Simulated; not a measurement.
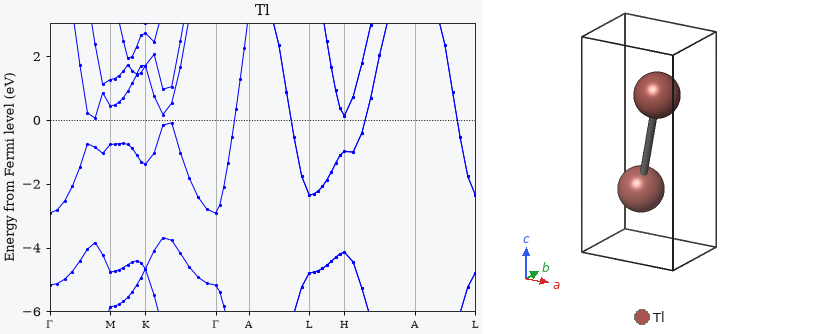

Band structure, beside the structure. Energies are counted from the Fermi level. The path runs straight from each named point to the next.

The material is Tl, space group P6_3/mmc (No. 194), 2 atoms in the cell; a = 3.46 Å, b = 3.46 Å, c = 5.53 Å, α = 90.00°, β = 90.00°, γ = 120.00°.

DFT, PBE, all-electron PAW with datasets made for the crystal, scalar-relativistic, no spin polarisation, 12×12×7 k mesh, 260 eV cutoff, Fermi-Dirac smearing of 0.03 eV.

### Does this material conduct, going by its bands?

A metal: 2 bands cross the Fermi level along this path.

Spin-orbit coupling is left out, which matters for Tl.

Run time: the run behind this (2 atoms in its input) needed 19 s of wall time on one thread (processor not recorded). The program was a development build.
